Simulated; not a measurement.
# ZnInGaO4: relaxation and set-up runs, part 2 of 4

Aim: relax ZnInGaO4, then run the references that a scan would need.

DFT PBE, scalar-relativistic, plane waves, PAW. Earlier steps stand in the parts before.

### 3 The relaxation

File input.yaml:

```yaml
crystal:
  lattice:
    - [1.6803268679, 0.9701371695, 8.713405462]
    - [-1.6803268679, 0.9701371695, 8.713405462]
    - [0.0, -1.940274339, 8.713405462]
  atoms:
    - { symbol: Zn, position: [0.218382, 0.218382, 0.218382] }
    - { symbol: In, position: [0.002768, 0.002768, 0.002768] }
    - { symbol: Ga, position: [0.787034, 0.787034, 0.787034] }
    - { symbol: O, position: [0.295143, 0.295143, 0.295143] }
    - { symbol: O, position: [0.711358, 0.711358, 0.711358] }
    - { symbol: O, position: [0.121717, 0.121717, 0.121717] }
    - { symbol: O, position: [0.863599, 0.863599, 0.863599] }
basis:
  ecutwfc: 520.0
kpoints:
  mp_grid: { grid: [9, 9, 9] }
hamiltonian:
  xc: pbe
  pseudopotentials: { kind: paw, paw: { folder: soft_1 } }
scf:
  occupations: { method: gaussian, width: 0.02 }
output:
  forces: true
  stress: true
  eigenvalues: true
  write_density: true
  write_potential: true
  elf: true
  volumetric_format: npy
relax:
  adjacent_minimum: "off"
  f_tol: 0.005
  max_steps: 80
  cell: { stress_tol: 0.05 }
```

Run with:

```sh
> dft run input.yaml --threads 2 --pin off --max-ram 4096MiB --backend cpu --events-out ev --progress --plain --runs-dir out
```

What it wrote:

```text
Warning: RAYON_NUM_THREADS=2 ignored (pool sized by the plan → 2); use --threads N
basis.fft_grid_basis auto: the FFT boxes are laid along the combinations [[1, -1, 0], [0, 1, 0], [0, -1, 1]] of the cell's own vectors, 3.361, 8.927 and 3.361 Å long. The dense box has 25×72×25 points. Along the cell's own vectors, as sized, it would have 72×72×72, 8.29 times as many. Of the 6 symmetry operations that the crystal satisfies within crystal.symmetry.tolerance (time reversal apart; of a slab, those that keep its plane) the dense box along the cell's own vectors carries 6, and the one as laid loses 4 of those. basis.fft_grid_basis: typed keeps the cell's own vectors: state it where this run's energies or levels are differenced outside the engine with another run's, or held beside a run that keeps those vectors. Those combinations have planes normal to reciprocal vector 3, as the cell's own vectors have. Each planar average written beside output.write_density, output.write_potential has a row for each plane of the box: 25. The volumetric files lie along those combinations, not along the cell's own vectors: a cube or XSF file states them, and fields.json those of NumPy files.
Engine: dft, aarch64-unknown-linux-gnu
Pseudopotentials: kind: paw
Pseudopotential: Zn, paw, valence charge 12, recommended cutoff 420 eV (normal), <dir>
Pseudopotential: In, paw, valence charge 13, recommended cutoff 420 eV (normal), <dir>
Pseudopotential: Ga, paw, valence charge 13, recommended cutoff 420 eV (normal), <dir>
Pseudopotential: O, paw, valence charge 6, recommended cutoff 420 eV (normal), <dir>
Functional definition: PBE
  parameter kappa = 0.804
  parameter beta = 0.06672455060314922
  exchange = pbe_x(kappa = kappa, mu = beta*pi^2/3)
  correlation = pbe_c(beta = beta)
Crystal: 7 atoms, lattice volume = 85.225 Å³
Basis set: ecut = 520 eV, 2301 PW (Γ), FFT grids on a1−a2, a2, −a2+a3, exchange–correlation on 50×144×50 points (8 copies of the dense FFT grid, shifted against one another)
Bands: 38, of which v1, the nominal top of the filled ones, is band 31 counted from 1 (30 counted from 0)
Symmetry: 6 space group operations
Space group: R3m (ITA 160), of the structure as read, at distance tolerance 4.4e-5 Å
k-points: 85 of 729 (time reversal used)
Non-local potential: Zn, projectors of the file, l = 0: 2, l = 1: 2, l = 2: 3, l = 3: 1
Non-local potential: In, projectors of the file, l = 0: 2, l = 1: 2, l = 2: 2, l = 3: 1
Non-local potential: Ga, projectors of the file, l = 0: 2, l = 1: 2, l = 2: 3, l = 3: 1
Non-local potential: O, projectors of the file, l = 0: 2, l = 1: 2, l = 2: 1
PAW form: soft (Blöchl's): semilocal exchange-correlation on the pseudo side does not see the compensation charge
PAW one-centre angular grid: Zn, 590 points (default); XC on 64 Gauss nodes
PAW one-centre angular grid: In, 590 points (default); XC on 64 Gauss nodes
PAW one-centre angular grid: Ga, 590 points (default); XC on 64 Gauss nodes
PAW one-centre angular grid: O, 110 points (default); XC on 64 Gauss nodes
Initial density: superposition of atomic densities (chi_scale 0.1, normalization cell, long waves kept (reshape's long-wave potential 0.53 eV rms))
Initial wavefunctions: pseudopotential atomic-orbital guess
Functional: x = pbe(κ = 0.804, μ = 0.2195149727645171), c = pbe(β = 0.06672455060314922)
SCF iter   1: F=—  HF=-14972.680965 eV  |F-HF|=—  |Δ(HF+E_count)|=         —  Δρ=9.71e-2  dr2=4.84e0  ethr=3.10e-3  ⟨swp⟩=6.1  Hψ=13110  notcnv=0
preconditioner: auto → Resta (q_TF=auto, 2.587 Å⁻¹)  ε∞=4.8  [insulator: Δε(μ)=1.516 eV  Ē_g=16.282 eV  σ=0.020 eV  W_gap=1.00  n_scr=30 (ndim 8)  ℏωp=31.7 eV  f_vac=0.002  D(μ)=0.00/eV (n_scr^D=0)  ε∞_Penn≈4.8]
SCF iter   2: F=—  HF=-14971.544152 eV  |F-HF|=—  |Δ(HF+E_count)|=    1.14e0  Δρ=3.88e-2  dr2=1.05e0  ethr=3.10e-3  ⟨swp⟩=2.2  Hψ=6648  notcnv=0  defer=166
SCF iter   3: F=—  HF=-14971.264096 eV  |F-HF|=—  |Δ(HF+E_count)|=   2.80e-1  Δρ=1.91e-2  dr2=2.76e-1  ethr=1.70e-3  ⟨swp⟩=2.1  Hψ=5762  notcnv=0  defer=162
SCF iter   4: F=—  HF=-14971.184302 eV  |F-HF|=—  |Δ(HF+E_count)|=   7.98e-2  Δρ=7.64e-3  dr2=3.59e-2  ethr=4.45e-4  ⟨swp⟩=2.7  Hψ=5414  notcnv=0  defer=156
SCF iter   5: F=—  HF=-14971.199068 eV  |F-HF|=—  |Δ(HF+E_count)|=   1.48e-2  Δρ=3.18e-3  dr2=6.00e-3  ethr=5.79e-5  ⟨swp⟩=2.7  Hψ=6806  notcnv=0  defer=162
SCF iter   6: F=—  HF=-14971.195390 eV  |F-HF|=—  |Δ(HF+E_count)|=   3.68e-3  Δρ=1.06e-3  dr2=6.82e-4  ethr=9.68e-6  ⟨swp⟩=2.0  Hψ=5977  notcnv=0  defer=162
SCF iter   7: F=—  HF=-14971.195951 eV  |F-HF|=—  |Δ(HF+E_count)|=   5.60e-4  Δρ=5.42e-4  dr2=2.10e-4  ethr=1.10e-6  ⟨swp⟩=2.0  Hψ=5086  notcnv=0  defer=162
SCF iter   8: F=—  HF=-14971.196222 eV  |F-HF|=—  |Δ(HF+E_count)|=   2.72e-4  Δρ=1.17e-4  dr2=6.89e-6  ethr=3.38e-7  ⟨swp⟩=2.0  Hψ=5891  notcnv=0  defer=162
SCF iter   9: F=—  HF=-14971.196214 eV  |F-HF|=—  |Δ(HF+E_count)|=   8.60e-6  Δρ=2.84e-5  dr2=6.99e-7  ethr=1.11e-8  ⟨swp⟩=2.0  Hψ=5202  notcnv=0  defer=162
SCF iter  10: F=-14971.196215 eV  HF=-14971.196215 eV  |F-HF|=4.28e-8  |Δ(HF+E_count)|=   1.01e-6  Δρ=9.12e-6  dr2=5.34e-8  ethr=1.61e-10  ⟨swp⟩=15.1  Hψ=26018  notcnv=0
SCF 1 converged in 10 iterations: F = -14971.196215 eV  dr2 = 5.34e-8
relax step   1: F+E_penalty+E_count = -14971.19621464 eV  Δ(F+E_penalty+E_count) = +0.000e0 eV  max|allowed force component| = 7.271e-2 eV/Å  Δτ_max = 0.0000 Å  P = -0.596 GPa  Ω = 85.225 Å³  (10 SCF iters, dr2 threshold 1.00e-7 eV, accepted)
Crystal: 7 atoms, lattice volume = 84.957 Å³
Initial density: handed on by an earlier stage of this run
Initial wavefunctions: those handed on with the density
iter 1 solved again at ethr=8.32e-7 eV; its pass at ethr=3.10e-3 eV (dr2=5.16e-4 eV) is discarded
SCF iter   1: F=—  HF=-14971.197603 eV  |F-HF|=—  |Δ(HF+E_count)|=         —  Δρ=1.10e-3  dr2=5.17e-4  ethr=8.32e-7  ⟨swp⟩=2.2  Hψ=14933  notcnv=0
preconditioner: auto → Resta (q_TF=auto, 2.589 Å⁻¹)  ε∞=5.2  [insulator: Δε(μ)=1.103 eV  Ē_g=15.412 eV  σ=0.020 eV  W_gap=1.00  n_scr=30 (ndim 8)  ℏωp=31.7 eV  f_vac=0.048  D(μ)=0.00/eV (n_scr^D=0)  ε∞_Penn≈5.2]
SCF iter   2: F=—  HF=-14971.197495 eV  |F-HF|=—  |Δ(HF+E_count)|=   1.09e-4  Δρ=4.78e-4  dr2=7.67e-5  ethr=8.32e-7  ⟨swp⟩=2.7  Hψ=5925  notcnv=0
SCF iter   3: F=—  HF=-14971.197492 eV  |F-HF|=—  |Δ(HF+E_count)|=   2.18e-6  Δρ=1.92e-4  dr2=1.89e-5  ethr=1.24e-7  ⟨swp⟩=3.0  Hψ=6141  notcnv=0
SCF iter   4: F=—  HF=-14971.197494 eV  |F-HF|=—  |Δ(HF+E_count)|=   1.94e-6  Δρ=5.66e-5  dr2=2.89e-6  ethr=3.05e-8  ⟨swp⟩=2.7  Hψ=5463  notcnv=0
SCF iter   5: F=—  HF=-14971.197495 eV  |F-HF|=—  |Δ(HF+E_count)|=   6.56e-7  Δρ=3.25e-5  dr2=7.20e-7  ethr=1.13e-9  ⟨swp⟩=10.1  Hψ=28220  notcnv=0
SCF iter   6: F=-14971.197495 eV  HF=-14971.197495 eV  |F-HF|=3.55e-8  |Δ(HF+E_count)|=   3.99e-8  Δρ=1.27e-5  dr2=1.15e-7  ethr=1.13e-9  ⟨swp⟩=10.0  Hψ=24992  notcnv=0
SCF 2 converged in 6 iterations: F = -14971.197495 eV  dr2 = 1.15e-7
  Residual-converged pass: ⟨swp⟩=1.1  Hψ=3575  notcnv=0  max |occ|·‖R‖ = 7.0e-9 eV (tolerance 1.0e-8 eV)  dr2=1.15e-7  dr2_onsite=3.07e-8  max |Δocc| = 0.0e0
relax step   2: F+E_penalty+E_count = -14971.19749499 eV  Δ(F+E_penalty+E_count) = -1.280e-3 eV  max|allowed force component| = 5.582e-2 eV/Å  Δτ_max = 0.0099 Å  P = -0.098 GPa  Ω = 84.957 Å³  energy of the carried Pulay correction = +5.056e-5 eV  (6 SCF iters, dr2 threshold 7.00e-7 eV, accepted)
Crystal: 7 atoms, lattice volume = 84.877 Å³
Basis set: ecut = 520 eV, 2289 PW (Γ), FFT grids on a1−a2, a2, −a2+a3, exchange–correlation on 50×144×50 points (8 copies of the dense FFT grid, shifted against one another)
iter 1 solved again at ethr=1.04e-7 eV; its pass at ethr=3.10e-3 eV (dr2=6.46e-5 eV) is discarded
SCF iter   1: F=—  HF=-14971.197843 eV  |F-HF|=—  |Δ(HF+E_count)|=         —  Δρ=4.15e-4  dr2=6.40e-5  ethr=1.04e-7  ⟨swp⟩=2.9  Hψ=15402  notcnv=0
preconditioner: auto → Resta (q_TF=auto, 2.589 Å⁻¹)  ε∞=5.2  [insulator: Δε(μ)=1.111 eV  Ē_g=15.416 eV  σ=0.020 eV  W_gap=1.00  n_scr=30 (ndim 8)  ℏωp=31.7 eV  f_vac=0.048  D(μ)=0.00/eV (n_scr^D=0)  ε∞_Penn≈5.2]
SCF iter   2: F=—  HF=-14971.197818 eV  |F-HF|=—  |Δ(HF+E_count)|=   2.45e-5  Δρ=2.00e-4  dr2=1.45e-5  ethr=1.03e-7  ⟨swp⟩=2.8  Hψ=5932  notcnv=0
SCF iter   3: F=—  HF=-14971.197817 eV  |F-HF|=—  |Δ(HF+E_count)|=   1.38e-6  Δρ=6.56e-5  dr2=2.72e-6  ethr=2.34e-8  ⟨swp⟩=2.1  Hψ=5283  notcnv=0
SCF iter   4: F=—  HF=-14971.197817 eV  |F-HF|=—  |Δ(HF+E_count)|=   7.02e-8  Δρ=2.03e-5  dr2=3.72e-7  ethr=4.39e-9  ⟨swp⟩=2.0  Hψ=5865  notcnv=0
SCF iter   5: F=-14971.197817 eV  HF=-14971.197817 eV  |F-HF|=4.65e-8  |Δ(HF+E_count)|=   8.59e-8  Δρ=1.27e-5  dr2=1.24e-7  ethr=3.14e-10  ⟨swp⟩=9.1  Hψ=21653  notcnv=0
SCF 3 converged in 5 iterations: F = -14971.197817 eV  dr2 = 1.24e-7
relax step   3: F+E_penalty+E_count = -14971.19781677 eV  Δ(F+E_penalty+E_count) = -3.218e-4 eV  max|allowed force component| = 3.874e-2 eV/Å  Δτ_max = 0.0037 Å  P = +0.037 GPa  Ω = 84.877 Å³  energy of the carried Pulay correction = +6.550e-5 eV  (5 SCF iters, dr2 threshold 1.95e-7 eV, accepted)
[... 8 lines left out ...]
relax step   4: F+E_penalty+E_count = -14971.19799584 eV  Δ(F+E_penalty+E_count) = -1.791e-4 eV  max|allowed force component| = 2.690e-2 eV/Å  Δτ_max = 0.0044 Å  P = +0.051 GPa  Ω = 84.869 Å³  energy of the carried Pulay correction = +6.707e-5 eV  (5 SCF iters, dr2 threshold 9.38e-8 eV, accepted)
[... 10 lines left out ...]
relax step   5: F+E_penalty+E_count = -14971.19799788 eV  Δ(F+E_penalty+E_count) = -2.039e-6 eV  max|allowed force component| = 2.391e-2 eV/Å  Δτ_max = 0.0012 Å  P = +0.027 GPa  Ω = 84.882 Å³  energy of the carried Pulay correction = +6.462e-5 eV  (6 SCF iters, dr2 threshold 4.52e-8 eV, accepted)
[... 9 lines left out ...]
relax step   6: F+E_penalty+E_count = -14971.19804111 eV  Δ(F+E_penalty+E_count) = -4.323e-5 eV  max|allowed force component| = 3.278e-3 eV/Å  Δτ_max = 0.0010 Å  P = +0.010 GPa  Ω = 84.892 Å³  energy of the carried Pulay correction = +6.275e-5 eV  (5 SCF iters, dr2 threshold 3.57e-8 eV, accepted)
Initial wavefunctions: pseudopotential atomic-orbital guess (no wavefunctions were taken with the density)
iter 1 solved again at ethr=2.83e-7 eV; its pass at ethr=3.10e-3 eV (dr2=1.75e-4 eV) is discarded
SCF iter   1: F=—  HF=-14971.197987 eV  |F-HF|=—  |Δ(HF+E_count)|=         —  Δρ=7.91e-6  dr2=2.21e-8  ethr=2.83e-7  ⟨swp⟩=3.0  Hψ=22792  notcnv=0
eigensolver tolerance schedule: the retry pair's looser diagonalisation over-reported the residual by 7942.55 of it (diagonalisation noise at 2.62 of the residual, at the tolerance the schedule requests for it); recorded, not acted on — ethr = c·dr2/N_el stays at c = 1.0e-1
SCF iter   2: F=—  HF=-14971.197979 eV  |F-HF|=—  |Δ(HF+E_count)|=   7.72e-6  Δρ=3.59e-6  dr2=5.56e-9  ethr=3.56e-11  ⟨swp⟩=3.0  Hψ=7206  notcnv=0
SCF iter   3: F=—  HF=-14971.197979 eV  |F-HF|=—  |Δ(HF+E_count)|=   2.33e-9  Δρ=2.20e-6  dr2=2.75e-9  ethr=8.97e-12  ⟨swp⟩=2.0  Hψ=5560  notcnv=0
SCF iter   4: F=—  HF=-14971.197979 eV  |F-HF|=—  |Δ(HF+E_count)|=  9.09e-11  Δρ=5.00e-7  dr2=2.69e-10  ethr=4.43e-12  ⟨swp⟩=2.0  Hψ=4500  notcnv=0
SCF iter   5: F=—  HF=-14971.197979 eV  |F-HF|=—  |Δ(HF+E_count)|=  1.02e-10  Δρ=2.70e-7  dr2=8.88e-11  ethr=1.00e-12  ⟨swp⟩=6.0  Hψ=15485  notcnv=0
SCF iter   6: F=-14971.197979 eV  HF=-14971.197979 eV  |F-HF|=1.46e-11  |Δ(HF+E_count)|=  4.37e-11  Δρ=2.05e-7  dr2=2.52e-11  ethr=1.00e-12  ⟨swp⟩=6.0  Hψ=15196  notcnv=0
SCF 7 converged in 6 iterations: F = -14971.197979 eV  dr2 = 2.52e-11
relax step   7: F+E_penalty+E_count = -14971.19797887 eV  Δ(F+E_penalty+E_count) = +6.224e-5 eV  max|allowed force component| = 3.264e-3 eV/Å  Δτ_max = 0.0000 Å  P = +0.010 GPa  Ω = 84.892 Å³  stress off target by 1.71e-2 GPa  SCF on the basis re-selected at this cell (its energy is not comparable with the rows above)  (6 SCF iters)
basis re-selected at this cell: Δ(F+E_penalty+E_count) = +6.224e-5 eV, ΔP = +0.000 GPa vs the last step (what re-selecting the basis moved, of the pressure what is left beyond the Pulay correction that the steps carried, after the strain that the cell walked since its last selection, with what the two solves' SCF thresholds leave and, on support functions, any second-order correction that the steps lacked; it is no measure of the basis error at this ecutwfc). This SCF's stress stands 1.71e-2 GPa from its target on what of the cell is left free (relax.cell.stress_tol is 5.00e-2 GPa) and its largest allowed force component is 3.26e-3 eV/Å (relax.f_tol is 5.00e-3 eV/Å): within both
SCF converged after 6 iterations
Free energy (F): -14971.197979 eV
Harris-Foulkes:  -14971.197979 eV  (|F-HF|=1.46e-11)
Internal energy: -14971.197979 eV  (E = F + TS)
E sigma→0 (E₀):  -14971.197979 eV
Fermi energy:    8.409910 eV
--- Per-component energies (eV) ---
  E_band       = -7.631045
  E_kinetic    = 1150.227249
  E_local      = -5547.152985  (includes V_loc(G=0)·N_el)
  E_nonlocal   = 1279.914652
  E_hartree    = 2486.104177
  E_xc         = -565.843848
  E_vxc        = -555.856885  (∫ρ·V_xc dr)
  E_paw        = -8767.622412  (= ΣΔE_a)
  E_vpaw       = -1306.972156  (= ΣTr[D̂ρ^β])
  E_aug_tail   = 0.000954  (compensation charges beyond the density's cutoff)
  E_ewald      = -5006.825765
  E_smearing   = -0.000000  (= −TS)
  E_closure    = 0.000000  (closes the sum)
  Σ components = -14971.197979   (vs F -14971.197979, Δ=0.00e0)
--- Forces (eV/Å), atoms counted from 1 ---
  atom   1  Zn     0.00000000     0.00000000    -0.00066332
  atom   2  In    -0.00000000    -0.00000000     0.00326379
  atom   3  Ga     0.00000000     0.00000000     0.00288486
  atom   4  O      0.00000000     0.00000000    -0.00173907
  atom   5  O     -0.00000000    -0.00000000    -0.00253998
  atom   6  O     -0.00000000    -0.00000000     0.00071373
  atom   7  O      0.00000000     0.00000000    -0.00191973
  max |Σ_I F_I| component: 2.73e-7 eV/Å
--- Stress (GPa, compression-positive) ---
        0.017093       0.000000      -0.000000
        0.000000       0.017093      -0.000000
       -0.000000      -0.000000      -0.004854
  P = ⅓ Tr σ = 0.0098 GPa (0.098 kbar)
--- Band table (eV; the first three rows and the last of 85) ---
  k-point 0: bands = ["-10.6051", "-9.7116", "-9.1505", "-8.7263", "-5.5495", "-5.5495", "-5.1647", "-5.1647", "-4.8611", "-4.8164", "-4.8164", "-4.5649", "-4.4922", "-4.4922", "2.8711", "2.9238", "2.9238", "2.9936", "3.8937", "3.8937", "4.3703", "5.4560", "5.4560", "5.6471", "6.5643", "6.5643", "7.1207", "7.1207", "7.3679", "7.8517", "7.8517", "8.9676", "12.1059", "12.7273", "13.6676", "17.9899", "17.9899", "18.3140"]
  k-point 1: bands = ["-10.5318", "-9.6484", "-9.1217", "-8.7800", "-5.5280", "-5.5248", "-5.1758", "-5.1660", "-4.8988", "-4.7803", "-4.7110", "-4.5552", "-4.4958", "-4.4478", "2.7757", "2.9024", "2.9673", "3.0809", "3.7532", "3.8887", "4.1416", "5.2820", "5.2991", "5.6208", "6.3135", "6.4212", "6.8767", "7.1374", "7.2505", "7.6021", "7.7579", "9.8030", "12.2966", "12.9909", "14.1075", "17.3760", "18.1137", "18.3094"]
  k-point 2: bands = ["-10.3393", "-9.4922", "-9.0621", "-8.8864", "-5.4610", "-5.4546", "-5.2031", "-5.1697", "-4.8881", "-4.7039", "-4.6506", "-4.5501", "-4.4867", "-4.2247", "2.3588", "2.8709", "3.0775", "3.1923", "3.4803", "3.8824", "3.8879", "4.7577", "4.9361", "5.3679", "5.8247", "6.0767", "6.5548", "7.0839", "7.1289", "7.4312", "7.5402", "11.1946", "12.7360", "13.5339", "15.0498", "16.5741", "17.2570", "18.5077"]
  k-point 84: bands = ["-10.5148", "-9.7067", "-9.0965", "-8.7571", "-5.5282", "-5.5248", "-5.1758", "-5.1660", "-4.9198", "-4.7803", "-4.7172", "-4.5343", "-4.4958", "-4.4491", "2.6240", "2.8826", "2.9676", "3.1865", "3.8875", "3.8913", "4.2621", "5.1402", "5.2793", "5.5967", "6.3212", "6.4676", "6.7619", "7.0739", "7.1052", "7.7027", "7.7602", "10.7496", "11.0796", "13.2682", "14.3639", "17.1083", "18.3221", "18.4622"]
--- Relaxed structure (6 steps of the walk, 6 accepted, 1 SCFs on fresh bases) ---
  F+E_penalty+E_count = -14971.19797887 eV   max|allowed force component| = 3.264e-3 eV/Å   (the final SCF, on the basis selected at the relaxed cell)
  cell:  # Å, volume = 84.8921 Å³
    - [1.6778680567231052, 0.9687175742137587, 8.704843303687314]
    - [-1.6778680567231052, 0.9687175742137587, 8.704843303687314]
    - [-6.83647072139743e-19, -1.9374351484275198, 8.704843303687314]
  atoms:
    - { symbol: Zn, position: [0.21880977680724495, 0.21880977680724495, 0.2188097768072449] }
    - { symbol: In, position: [0.0030792351174064626, 0.0030792351174064626, 0.003079235117406462] }
    - { symbol: Ga, position: [0.7870458986975677, 0.7870458986975677, 0.7870458986975676] }
    - { symbol: O, position: [0.29528323437948395, 0.29528323437948395, 0.29528323437948384] }
    - { symbol: O, position: [0.7112334343916552, 0.7112334343916552, 0.711233434391655] }
    - { symbol: O, position: [0.12102936129621056, 0.12102936129621056, 0.12102936129621056] }
    - { symbol: O, position: [0.8635200593104315, 0.8635200593104315, 0.8635200593104313] }
```

Run time: 5.3 min. Hardware: 2 threads of Arm Neoverse N1, shared host; peak memory 0.59 GiB.

Step by step:

| step | E - E(step 1) (eV/cell) | largest force component (eV/Å) | pressure (GPa) | volume (Å³) |
| --- | --- | --- | --- | --- |
| 1 | 0.0000 | 0.0727 | -0.60 | 85.22 |
| 2 | -0.0013 | 0.0558 | -0.10 | 84.96 |
| 3 | -0.0016 | 0.0387 | 0.04 | 84.88 |
| 4 | -0.0018 | 0.0269 | 0.05 | 84.87 |
| 5 | -0.0018 | 0.0239 | 0.03 | 84.88 |
| 6 | -0.0018 | 0.0033 | 0.01 | 84.89 |
| 7 | -0.0018 | 0.0033 | 0.01 | 84.89 |

Step 1 is the start. Step 7 repeats the geometry before it on a plane-wave basis chosen anew for that cell, so its energy need not be comparable with the rows above.

Lengths and angles in the start's conventional setting:

|  | before | after | change |
| --- | --- | --- | --- |
| a (Å) | 3.361 | 3.356 | -0.1 % |
| b (Å) | 3.361 | 3.356 | -0.1 % |
| c (Å) | 26.140 | 26.115 | -0.1 % |
| volume (Å³/atom) | 12.17 | 12.13 | -0.4 % |
| shortest distance (Å) | 1.941 | 1.938 | -0.2 % |
| space group (0.01 Å) | R3m | R3m | same |

The run keeps the 6 symmetry operations of the start, so it could not have lowered the symmetry.

Axes a, b and c in the maps are those of this run's conventional cell (a, b, c = 3.356, 3.356, 26.115 Å).

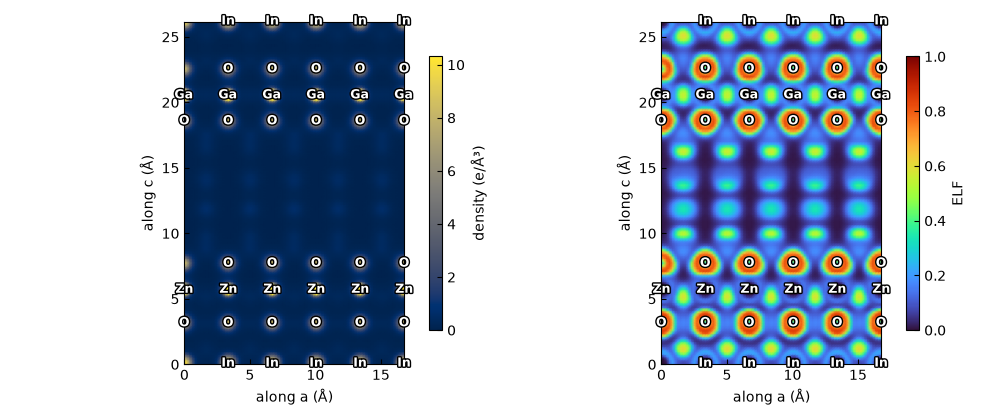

Density (left) and ELF (right) in a lattice plane of the grid's cell (edges 3.36 and 26.11 Å, at 0.000 of the third edge), which holds Zn and In and Ga and O. Only atoms in the plane are labelled; the density scale stops at 10.31 e/Å³. Both are smooth fields of the valence electrons: close to the nuclei they are not physical.

The highest ELF values outside the cores: 0.85 in the shell around O, 0.6 Å from O; 0.85 beside O, off the lines to its neighbours, 0.6 Å from O.

[end of part 2 of 4]
